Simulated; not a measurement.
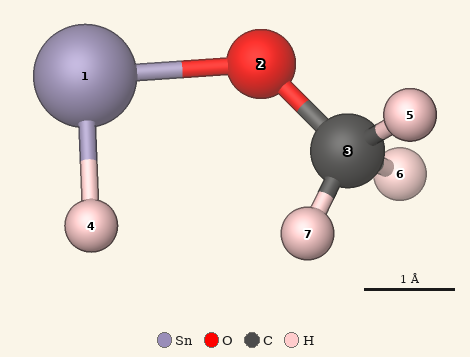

The input geometry (ball-and-stick view, seen at a tilt; atoms are numbered from 1 in the order of the input). Sticks mark near contacts. Bond lengths as drawn: C–H 1.10 Å, C–O 1.40 Å, H–Sn 1.79 Å and O–Sn 1.97 Å.

## CH4OSn: single-point calculation

System: CH4OSn.
Method: RHF-MP2, frozen core/def2-QZVPP.

The geometry comes from this level: PBE0-D4/def2-TZVP.

**The input**
```yaml
crystal:
  periodic: [false, false, false]
  atoms:
    - {symbol: Sn, position_ang: [-1.894724, -0.054710, 0.516101]}
    - {symbol: O, position_ang: [-0.651578, 0.335799, -0.961000]}
    - {symbol: C, position_ang: [0.594976, -0.252591, -1.213748]}
    - {symbol: H, position_ang: [-0.824483, -1.304581, 1.232663]}
    - {symbol: H, position_ang: [1.377427, 0.515244, -1.213565]}
    - {symbol: H, position_ang: [0.591621, -0.724361, -2.203302]}
    - {symbol: H, position_ang: [0.858406, -1.014593, -0.468508]}
basis:
  gaussian: {orbitals: "def2-QZVPP.json"}
correlation: {method: mp2}
```

Run on 4 threads of Intel Xeon, 31 GiB of memory available, shared host.

Launched with:
```bash
dft run in.yaml --threads 4 --pin off --events-out ev --progress --plain --max-ram 9574MiB
```

**What the program printed**
```
Functional definition: HF
  name "HF"
  cite "Fock, Z. Phys. 61, 126 (1930) doi:10.1007/BF01340294"
  parent pbe
  exchange = exact_x
  correlation = 0
1931 factors; integrals over basis functions are off by at most 9.9e-4 eV
mean field evaluation 1: about -8934.2493 eV, gradient 3.9e1 eV
mean field evaluation 2: about -8934.3302 eV, gradient 3.9e1 eV
mean field evaluation 4: about -8937.6612 eV, gradient 3.8e0 eV
mean field evaluation 8: about -8937.7209 eV, gradient 2.8e-1 eV
mean field evaluation 16: about -8937.7215 eV, gradient 2.9e-6 eV
mean field -8937.72152456 eV, -328.4552078223 hartree, gradient 2.9e-6 eV, S^2 0.000000; 0 other end points of the search recorded, 0 dependent functions left out
6 core orbitals not correlated: weight in the atoms' cores, before any rotation towards them, 1.000 or more for the frozen orbitals, at most 0.000 for the correlated occupied ones
reference -8937.72152456 eV, -328.4552078223 hartree; 14, 14 occupied and 296, 296 virtual orbitals, 1931 factors
second order -26.43710917 eV of doubles, -0.00000000 eV of singles
Total energy: -8964.15863373 eV, -329.4267536646 hartree
```

**Summary**

```tsv
quantity	value
outcome	converged
total energy	−8964.1586 eV
mean-field energy	−8937.7215 eV
SCF solution under orbital rotations	stable
wall time	4.4 s (CPU time 16 s)
peak memory	1.1 GiB
```
